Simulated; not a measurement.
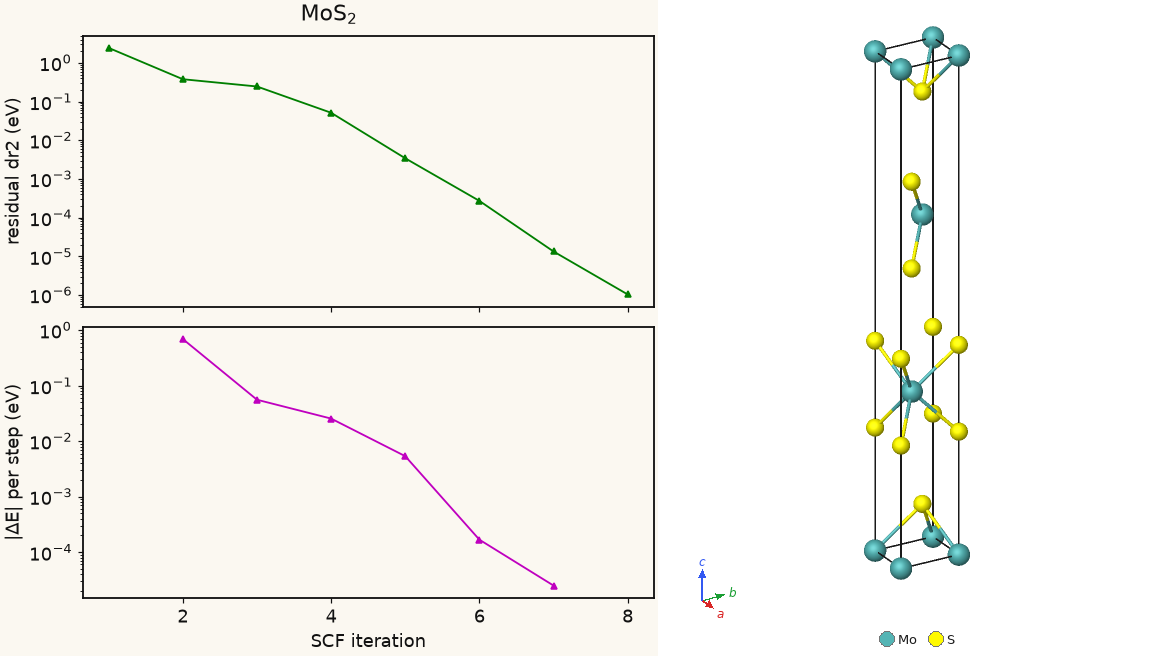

Beside the plot: the structure in its conventional cell.

The plot shows the SCF iterations of a calculation: density residual dr2, step-to-step change of the Harris–Foulkes energy. Energy differences below 3 × 10⁻⁶ eV aren't drawn.

MoS2 (3 atoms in the cell), run with an electronic-structure code.

```
crystal:
  lattice:
    - [1.5528272632, 0.8965252384, 6.1764310353]
    - [-1.5528272632, 0.8965252384, 6.1764310353]
    - [0.0, -1.7930504769, 6.1764310353]
  atoms:
    - { symbol: Mo, position: [1.72715e-05, 1.72715e-05, 1.72715e-05] }
    - { symbol: S, position: [0.7535591261, 0.7535591261, 0.7535591261] }
    - { symbol: S, position: [0.5797236024, 0.5797236024, 0.5797236024] }
basis:
  ecutwfc: 420
kpoints:
  mp_grid: { grid: [12, 12, 12] }
hamiltonian:
  xc: pbe
  dispersion: d3bj
  pseudopotentials: { kind: paw_fr }
scf:
  occupations: { method: tetrahedron_uncorrected }
output:
  forces: true
  eigenvalues: true
  stress: true
magnetization:
  noncollinear: true
  spin_orbit: true
```

Command:
```bash
dft run input.yaml --threads 2 --pin off --max-ram 5120MiB --backend cpu --events-out ev --progress --plain --runs-dir out
```

Was self-consistency reached?

It did not finish: the time limit cut it off after 8 iterations. The residual is still falling at the last step (down to 10⁻⁶).

What is the residual at the start and at the end?

It starts near 2 and ends near 10⁻⁶ eV.

Cost: the run behind this (3 atoms in its input) was stopped at its time limit after 63 s of wall time on 2 threads of Intel Xeon at 2.5 GHz (Skylake/Cascade Lake), with a peak memory of 0.85 GiB. The host was shared, so the time is rough. The program was a development build.
